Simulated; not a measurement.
**Run report: CuSn, single-point calculation (part 1 of 2)**

System: CuSn (slab, 16 atoms in the cell).
Method: DFT PBE+D3(BJ), scalar-relativistic, plane waves, PAW, no spin polarisation.

The structure derives from an entry of the Crystallography Open Database. It belongs to a series of runs on one base structure; here: the slab at its places in the relaxed adsorbed structure. Figures and captions count atoms from 1; the log counts them from 0 in places.

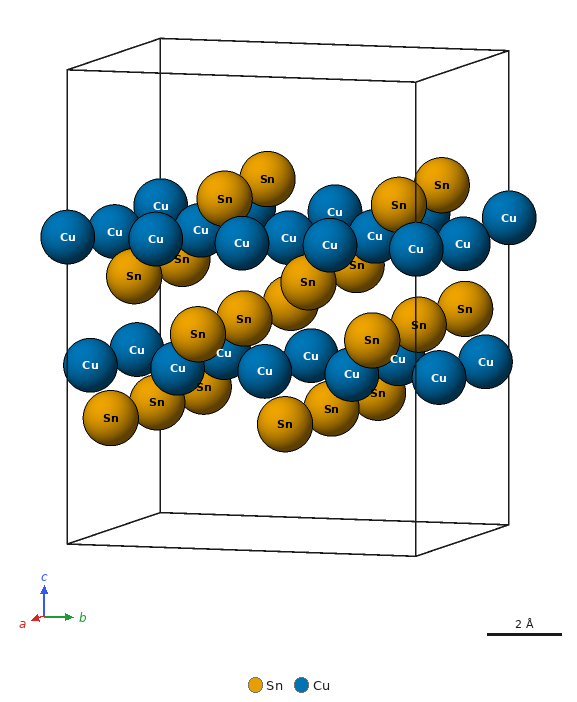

Fig. 1: The structure (spheres-only view of the 1 × 2 repeat of the cell, with the vacuum cut short, seen slightly off an axis). An atom can appear more than once, as a periodic image.

## Summary

| quantity | value |
| --- | --- |
| outcome | converged |
| electrons treated | 264 |
| free energy | −101196.2197 eV |
| work function, top face | 4.17 eV |
| work function, bottom face | 4.14 eV |
| Fermi energy | 1.094 eV |
| gap on the k-point mesh | none (metallic) |
| work function (upper face) | 4.17 eV |
| largest force (length of the vector) | 0.895 eV/Å |
| hardware | 4 threads of Intel Xeon (Granite Rapids), 32 GiB of memory available, shared host |
| wall time | 17 s (CPU time 65 s) |
| peak memory | 3.1 GiB |

## Input file
```yaml
crystal:
  lattice:
    - [8.2577541742, 0.0, 0.0]
    - [0.0, 4.992018939, 0.0]
    - [0.0, 0.0, 23.9595207442]
  atoms:
    - { symbol: Sn, position: [0.5, 0.25, 0.3338964951] }
    - { symbol: Sn, position: [0.0, 0.25, 0.3338964951] }
    - { symbol: Cu, position: [0.25, 0.0, 0.3836430723] }
    - { symbol: Cu, position: [0.75, 0.0, 0.3836430723] }
    - { symbol: Cu, position: [0.25, 0.5, 0.3836430723] }
    - { symbol: Cu, position: [0.75, 0.5, 0.3836430723] }
    - { symbol: Sn, position: [0.5, 0.75, 0.4333896495] }
    - { symbol: Sn, position: [0.0, 0.75, 0.4333896495] }
    - { symbol: Sn, position: [0.7581246205, 0.2552481929, 0.4876537492] }
    - { symbol: Sn, position: [0.2438993022, 0.2574671694, 0.4889328664] }
    - { symbol: Cu, position: [0.4991511444, 0.0054649184, 0.5276937717] }
    - { symbol: Cu, position: [0.0028330621, 0.0044477651, 0.5395275798] }
    - { symbol: Cu, position: [0.4995568254, 0.4997315616, 0.5326872874] }
    - { symbol: Cu, position: [0.0031211217, 0.5095262279, 0.5407851041] }
    - { symbol: Sn, position: [0.7380353181, 0.7635486616, 0.579258077] }
    - { symbol: Sn, position: [0.2640903386, 0.7566246658, 0.5845580004] }
basis:
  ecutwfc: 420
kpoints:
  mp_grid: { grid: [3, 4, 1] }
hamiltonian:
  xc: pbe
  dispersion: d3bj
scf:
  occupations: { method: gaussian, width: 0.1 }
output:
  forces: true
  eigenvalues: true
  write_density: true
  volumetric_format: npy
efield:
  axis: 3
  dipole_correction: true
  ramp_width: 0.04
```

Launched with:
```bash
dft run input.yaml --threads 4 --pin off --max-ram 10240MiB --backend cpu --events-out ev --progress --plain --runs-dir out
```

## Output
```
Engine: dft, x86_64-unknown-linux-gnu
Pseudopotentials: kind: paw
Pseudopotential: Sn, paw, valence charge 14, recommended cutoff 420 eV (normal), Sn.paw
Pseudopotential: Cu, paw, valence charge 19, recommended cutoff 420 eV (normal), Cu.paw
Functional definition: PBE
  parameter kappa = 0.804
  parameter beta = 0.06672455060314922
  exchange = pbe_x(kappa = kappa, mu = beta*pi^2/3)
  correlation = pbe_c(beta = beta)
Crystal: 16 atoms, lattice volume = 987.680 Å³
Basis set: ecut = 420 eV, 19319 PW (Γ), exchange–correlation on 120×72×324 points (8 copies of the dense FFT grid, shifted against one another)
Bands: 159, of which v1, the nominal top of the filled ones, is band 132 counted from 1 (131 counted from 0)
Symmetry: 1 space group operations
Space group: P1 (ITA 1), of the structure as read, at distance tolerance 1.0e-4 Å
k-points: 7 of 12 (time reversal used)
Non-local potential: Sn, projectors of the file, l = 0: 2, l = 1: 2, l = 2: 2, l = 3: 2
Non-local potential: Cu, projectors of the file, l = 0: 3, l = 1: 2, l = 2: 3, l = 3: 1
PAW form: soft (Blöchl's): semilocal exchange-correlation on the pseudo side does not see the compensation charge
PAW one-centre angular grid: Sn, 590 points (default); XC on 64 Gauss nodes
PAW one-centre angular grid: Cu, 590 points (default); XC on 64 Gauss nodes
Initial density: superposition of atomic densities (neutral atoms: chi_scale 0, normalization atom), corrected by the library's trained network
Initial wavefunctions: pseudopotential atomic-orbital guess
Functional: x = pbe(κ = 0.804, μ = 0.2195149727645171), c = pbe(β = 0.06672455060314922)
SCF iter   1: F=—  HF=-101196.229478 eV  |F-HF|=—  |Δ(HF+E_count)|=         —  Δρ=1.85e-3  dr2=6.46e-2  ethr=1.77e-3  p=-0.006 e·Å  D=-1.07e-3 V/Å  ΔV_dip=0.03 eV  dr2_dipole=2.92e-4  V_vac-E_F(+/−)=4.17/4.15 eV  ⟨swp⟩=8.0  Hψ=4849  notcnv=0  defer=39
efield: sawtooth ramp at fractional position 0.9392 (placed from the atoms, in the widest stretch of the axis that holds none; the zero of the levels goes with the place), width 0.0400; the density the first Hamiltonian is built on has a dipole p = -0.006 e·Å; the dipole correction subtracts the counter field D = -1.07e-3 V/Å, which shifts the + side's vacuum level by +0.03 eV against the − side's; the planar-averaged density in the ramp window peaks in size at 5.4e-6 e/Å³
preconditioner: auto → LDOS  [insulator: Δε(μ)=0.115 eV  Ē_g=14.170 eV  σ=0.100 eV  W_gap=0.51  n_scr=178 (ndim 8)  ℏωp=16.7 eV  f_vac=0.636  D(μ)=5.77/eV (n_scr^D=16)  ε∞_Penn≈2.4  β→1.0]
SCF iter   2: F=—  HF=-101196.225739 eV  |F-HF|=—  |Δ(HF+E_count)|=   3.74e-3  Δρ=1.94e-3  dr2=4.79e-2  ethr=2.45e-5  p=-0.005 e·Å  D=-9.40e-4 V/Å  ΔV_dip=0.02 eV  dr2_dipole=3.67e-5  V_vac-E_F(+/−)=4.18/4.16 eV  ⟨swp⟩=2.3  Hψ=2031  notcnv=0  defer=115
SCF iter   3: F=—  HF=-101196.221660 eV  |F-HF|=—  |Δ(HF+E_count)|=   4.08e-3  Δρ=1.35e-3  dr2=1.22e-2  ethr=1.81e-5  p=-0.005 e·Å  D=-9.11e-4 V/Å  ΔV_dip=0.02 eV  dr2_dipole=3.39e-7  V_vac-E_F(+/−)=4.17/4.15 eV  ⟨swp⟩=2.0  Hψ=1398  notcnv=0  defer=115
SCF iter   4: F=—  HF=-101196.219618 eV  |F-HF|=—  |Δ(HF+E_count)|=   2.04e-3  Δρ=3.05e-4  dr2=1.41e-3  ethr=4.63e-6  p=-0.005 e·Å  D=-9.68e-4 V/Å  ΔV_dip=0.02 eV  dr2_dipole=4.04e-6  V_vac-E_F(+/−)=4.17/4.14 eV  ⟨swp⟩=2.0  Hψ=1341  notcnv=0  defer=115
SCF iter   5: F=—  HF=-101196.219455 eV  |F-HF|=—  |Δ(HF+E_count)|=   1.63e-4  Δρ=9.64e-5  dr2=9.62e-5  ethr=5.33e-7  p=-0.005 e·Å  D=-9.87e-4 V/Å  ΔV_dip=0.02 eV  dr2_dipole=4.31e-8  V_vac-E_F(+/−)=4.17/4.14 eV  ⟨swp⟩=2.0  Hψ=1488  notcnv=0  defer=115
SCF iter   6: F=—  HF=-101196.219685 eV  |F-HF|=—  |Δ(HF+E_count)|=   2.30e-4  Δρ=5.61e-5  dr2=2.61e-5  ethr=3.64e-8  p=-0.005 e·Å  D=-9.87e-4 V/Å  ΔV_dip=0.02 eV  dr2_dipole=3.29e-8  V_vac-E_F(+/−)=4.17/4.14 eV  ⟨swp⟩=2.0  Hψ=1699  notcnv=0  defer=115
SCF iter   7: F=—  HF=-101196.219688 eV  |F-HF|=—  |Δ(HF+E_count)|=   3.45e-6  Δρ=3.58e-5  dr2=8.50e-6  ethr=9.87e-9  p=-0.005 e·Å  D=-9.92e-4 V/Å  ΔV_dip=0.02 eV  dr2_dipole=1.58e-8  V_vac-E_F(+/−)=4.17/4.14 eV  ⟨swp⟩=2.0  Hψ=1897  notcnv=0  defer=115
SCF iter   8: F=—  HF=-101196.219690 eV  |F-HF|=—  |Δ(HF+E_count)|=   1.46e-6  Δρ=1.03e-5  dr2=9.93e-7  ethr=3.22e-9  p=-0.005 e·Å  D=-9.96e-4 V/Å  ΔV_dip=0.02 eV  dr2_dipole=4.42e-10  V_vac-E_F(+/−)=4.17/4.14 eV  ⟨swp⟩=2.0  Hψ=1834  notcnv=0  defer=115
SCF iter   9: F=—  HF=-101196.219691 eV  |F-HF|=—  |Δ(HF+E_count)|=   1.32e-6  Δρ=5.89e-6  dr2=2.60e-7  ethr=3.76e-10  p=-0.005 e·Å  D=-9.97e-4 V/Å  ΔV_dip=0.02 eV  dr2_dipole=7.53e-11  V_vac-E_F(+/−)=4.17/4.14 eV  ⟨swp⟩=2.0  Hψ=1685  notcnv=0  defer=115
SCF iter  10: F=-101196.219691 eV  HF=-101196.219691 eV  |F-HF|=4.82e-8  |Δ(HF+E_count)|=   1.50e-7  Δρ=2.39e-6  dr2=4.17e-8  ethr=3.79e-11  p=-0.005 e·Å  D=-9.98e-4 V/Å  ΔV_dip=0.02 eV  dr2_dipole=1.02e-13  V_vac-E_F(+/−)=4.17/4.14 eV  ⟨swp⟩=19.1  Hψ=6027  notcnv=0
SCF 1 converged in 10 iterations: F = -101196.219691 eV  dr2 = 4.17e-8
  greatest PAW one-centre occupation: 1.000 electrons in one spin orbital (limit 2), on the Cu atom at site 13 (counted from 0), in its partial waves of l = 0
```

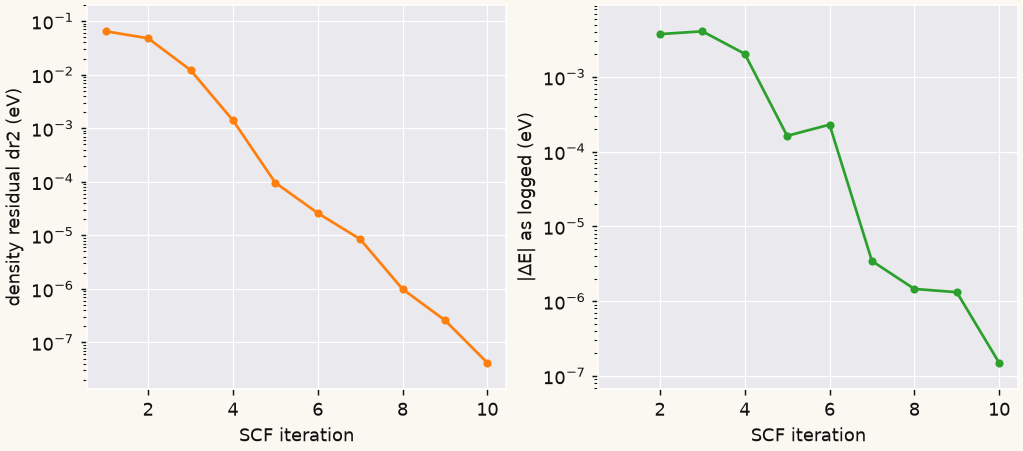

Fig. 2: Convergence of the self-consistent field: density residual dr2 and size of the energy change against the SCF iteration. The residual falls at every step.

```
SCF converged after 10 iterations
Free energy (F): -101196.219691 eV
Harris-Foulkes:  -101196.219691 eV  (|F-HF|=4.82e-8)
Internal energy: -101196.188679 eV  (E = F + TS)
E sigma→0 (E₀):  -101196.204185 eV
Entropy (-TS):   -0.031012 eV (-1.938 meV/atom)
Fermi energy:    1.094004 eV
Dipole field:    D = -0.000998 V/Å  (p = -0.005446 e·Å, saw-weighted, corrected)
Work function:   Φ+ = 4.1683 eV   Φ− = 4.1444 eV
Levels:          The Fermi level and band energies are counted from a zero that moves with the ramp; work functions are not
--- Per-component energies (eV) ---
  E_band       = -7012.239370
  E_kinetic    = 3890.202927
  E_local      = -356418.868091  (includes V_loc(G=0)·N_el)
  E_nonlocal   = 2863.157792
  E_hartree    = 175403.560614
  E_xc         = -3770.706251
  E_vxc        = -1684.453112  (∫ρ·V_xc dr)
  E_paw        = -46400.267358  (= ΣΔE_a)
  E_vpaw       = -6469.340898  (= ΣTr[D̂ρ^β])
  E_aug_tail   = 0.002277  (compensation charges beyond the density's cutoff)
  E_efield     = 0.000003  (sawtooth field / dipole correction)
  E_vefield    = 0.001050  (∫n·V_field dr)
  E_ewald      = 123241.711197
  E_disp       = -4.981788  (pairwise vdW)
  E_smearing   = -0.031012  (= −TS)
  E_closure    = -0.000000  (closes the sum)
  Σ components = -101196.219691   (vs F -101196.219691, Δ=0.00e0)
--- Forces (eV/Å), atoms counted from 1 ---
  atom   1  Sn     0.00154241     0.01188774     0.44427472
  atom   2  Sn     0.00597903     0.00113277     0.42945824
  atom   3  Cu    -0.01853743     0.06553590     0.09453592
  atom   4  Cu     0.01470613     0.05744236     0.05494096
  atom   5  Cu    -0.01277868    -0.04122159     0.10123698
  atom   6  Cu     0.00887352    -0.04593507     0.06428151
  atom   7  Sn    -0.03572977    -0.08642648    -0.89013298
  atom   8  Sn     0.05216389     0.05376398    -0.19206679
  atom   9  Sn     0.04767466     0.05065790     0.09707811
  atom  10  Sn    -0.06092236    -0.01778893    -0.01140703
  atom  11  Cu    -0.03386177     0.05248384     0.33964892
  atom  12  Cu     0.00605755    -0.02230684    -0.09701901
  atom  13  Cu     0.03179078    -0.04501758     0.00416188
  atom  14  Cu    -0.07103896    -0.02936168    -0.16883510
  atom  15  Sn     0.38867291    -0.05399750    -0.06733862
  atom  16  Sn    -0.32459438     0.04914617    -0.20283456
  max |Σ_I F_I| component: 1.69e-5 eV/Å
--- Band table (eV; the first three rows and the last of 7) ---
  k-point 0: bands = ["-111.9623", "-111.8883", "-111.7288", "-111.7105", "-111.7078", "-111.7073", "-111.6813", "-111.6772", "-69.3865", "-69.3429", "-69.3184", "-69.2939", "-69.2606", "-69.1809", "-69.1567", "-69.1481", "-69.1412", "-69.1406", "-69.1394", "-69.1183", "-69.1181", "-69.1147", "-69.1129", "-69.0924", "-69.0668", "-69.0605", "-69.0300", "-69.0019", "-68.9974", "-68.9920", "-68.9602", "-68.9581", "-20.3019", "-20.2696", "-20.2609", "-20.2561", "-20.2482", "-20.2428", "-20.2322", "-20.2239",
      "-20.2158", "-20.2113", "-20.2055", "-20.2050", "-20.2040", "-20.1897", "-20.1833", "-20.1789", "-20.1773", "-20.1747", "-20.1740", "-20.1660", "-20.1611", "-20.1605", "-20.1581", "-20.1550", "-20.1526", "-20.1503", "-20.1487", "-20.1425", "-20.1414", "-20.1410", "-20.1371", "-20.1350", "-20.1320", "-20.1282", "-20.1268", "-20.1234", "-20.1119", "-20.1095", "-20.1067", "-20.0831", "-9.2770", "-7.7421", "-7.2810", "-7.1936", "-5.9131", "-5.6552", "-5.5984", "-4.6679",
      "-4.2697", "-4.2176", "-3.2398", "-3.1784", "-2.9704", "-2.9513", "-2.8427", "-2.7985", "-2.7573", "-2.6900", "-2.6453", "-2.6020", "-2.5128", "-2.4571", "-2.3663", "-2.2653", "-2.2215", "-2.2135", "-2.1511", "-2.1296", "-2.0340", "-2.0150", "-1.9691", "-1.9175", "-1.8573", "-1.8084", "-1.7796", "-1.7644", "-1.7334", "-1.5939", "-1.5393", "-1.5027", "-1.4611", "-1.4387", "-1.3145", "-1.3006", "-1.2867", "-1.2329", "-1.2033", "-1.1967",
      "-1.1247", "-1.0971", "-0.7339", "-0.4370", "-0.3919", "-0.0522", "-0.0317", "0.0160", "0.0823", "0.1418", "0.8261", "0.9535", "1.0987", "1.3574", "1.4228", "1.8443", "2.2100", "3.0926", "3.1630", "3.1810", "3.2544", "4.0928", "4.1353", "4.5124", "4.8542", "5.0191", "5.0309", "5.1299", "5.1644", "5.1772", "5.2938", "5.3803", "5.8375", "5.8465", "6.1032", "6.1290", "6.2062", "6.9193", "6.9841"]
```
